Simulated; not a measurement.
Consider Ga2S3 (Cc).

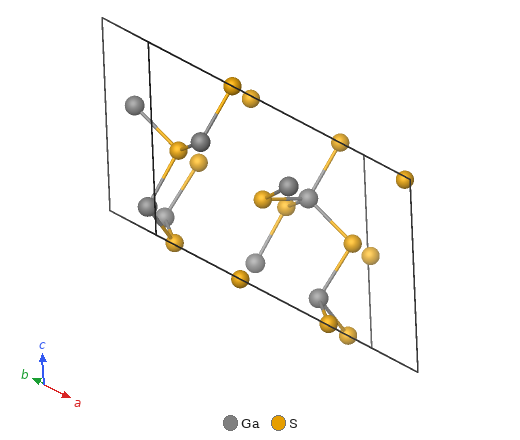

The structure (gallium grey, sulfur orange). Bonds to atoms that aren't drawn are left out. Some periodic images of atoms are drawn too.

```xyz
10
Lattice="5.5535 -3.1975 0.0000 5.5535 3.1975 0.0000 -3.6339 0.0000 6.0074" Properties=species:S:1:pos:R:3 pbc="T T T"
Ga    5.5668   -0.6245    0.7516
Ga    3.7498    0.6245    3.7554
Ga    1.8042   -0.4345    0.6944
Ga   -0.0127    0.4345    3.6981
S     1.9229   -2.6469    5.9101
S     3.7399    2.6469    2.9064
S     1.9353   -0.5915    3.0031
S     0.1184    0.5915    6.0068
S     7.4567    0.5372    0.0505
S     5.6397   -0.5372    3.0542
```

The cell and positions come from the Crystallography Open Database and are kept as given unless a step says otherwise.

Gaps computed with an electronic-structure code without a self-energy: LDA 1.67 eV, LDA+SOC 1.66 eV, HSE06 3.01 eV and PBE0 3.69 eV. The mean ε∞ by LDA perturbation theory is 6.34.

Q: What gap should G0W0 on LDA give (4×4×2 mesh, 1073 empty bands, screening to 170 eV, PAW set soft_1 files)?

About 3.04 eV: on its mesh the run moves the gap from 1.66 eV by +1.38 eV. Among the scalar-relativistic levels given, HSE06 is nearest (−0.03 eV). One-shot corrections scale roughly with one over ε∞, here 0.16. Bands and cutoff are finite, so the gap is not at the basis limit. The miss can reach some tenths of an eV and take either sign; the mesh is an error of its own. The 4×4×2 mesh is coarse for this cell (its supercell is 14 Å along the shortest edge). The RPA ε∞ on it, from the LDA start, is 6.00, 6.15 and 6.66; such meshes misread the long-range screening, most where the gap is narrow. The many-body steps are scalar-relativistic: spin-orbit coupling is not in them.

Wall times in the study that this comes from, which may hold more runs than are used here (Ga2S3, 10 atoms, cutoff 420 eV), all on 1 × NVIDIA H100 80GB HBM3 (shared by up to 6 runs) with 3 threads of AMD EPYC 7R13 (Zen 3), shared host:

| run | level | k-mesh | empty bands | screening cutoff | frequencies | wall time |
| --- | --- | --- | --- | --- | --- | --- |
| SCF and bands | LDA | 4×4×4 | – | – | – | 6 s |
| G0W0 | LDA | 4×4×2 | 1073 | 170 eV | contour deformation | 3.3 min |
| SCF and bands | HSE06 | 4×4×4 | – | – | – | 60 s |
| SCF and bands | LDA, spin-orbit | 4×4×4 | – | – | – | 13 s |
| dielectric response | LDA | 4×4×4 | – | – | – | 74 s |
| SCF and bands | PBE0 | 4×4×4 | – | – | – | 77 s |

[Paths, hosts, dates, memory and timing lines, banners, echoed tables and standing remarks are left out of the program output.]

[Logs are printed without paths, hosts, clocks, repeated set-up lines and the standing remarks that a program may print on its own settings, such as how far it seeks lower states.]

[Runs of the session that timed out or met a known fault of the program may be left out.]

[Cells called generated may have been cut or substituted from an entry of the Crystallography Open Database or the Materials Project.]

[Hosts, paths, dates, database ids (printed as entryN), source tags and the programs' standing remarks are cut or masked in the printed files.]
